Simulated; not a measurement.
# Simulated emission lines of TaSe₂

TaSe₂, trigonal, space group P3̄m1 (No. 164), with a = 3.510 Å and c = 6.600 Å. An LDA calculation by the program (a plane-wave cutoff of 420 eV and 12 × 12 × 6 k-points); the density of states was taken on 18 × 18 × 8 k-points. Each emission line was made from the density of states around the emitting atom, broadened by 0.5 eV (Gaussian, full width), by the core hole's lifetime and by 0.08 eV more for each eV of depth, for the lifetime of the hole that is left in the band, without transition matrix elements; energies count from the Fermi level, not from the core level.

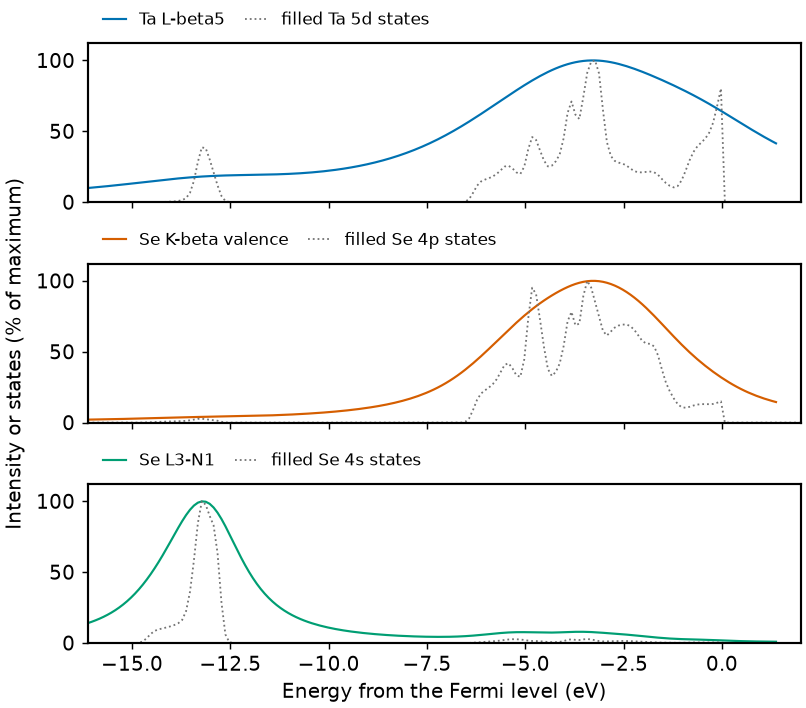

Maxima of at least 15 % of a line's height: Ta L-beta5 at −3.3 eV; Se K-beta valence at −3.2 eV; Se L3-N1 at −13.2 eV. Each line shows only some of the states around its own atom: Ta L-beta5 the d states of Ta; Se K-beta valence the p states of Se; Se L3-N1 the s states of Se.

The run has no spin–orbit coupling, which matters for Ta.

Measured cost: 3 s on 4 threads of AMD EPYC 9R45 (Zen 5), shared host (SCF, fields at the nuclei and DOS, LDA, TaSe2, 3 atoms, k-mesh 12×12×6, cutoff 420 eV, dense mesh 18×18×8).
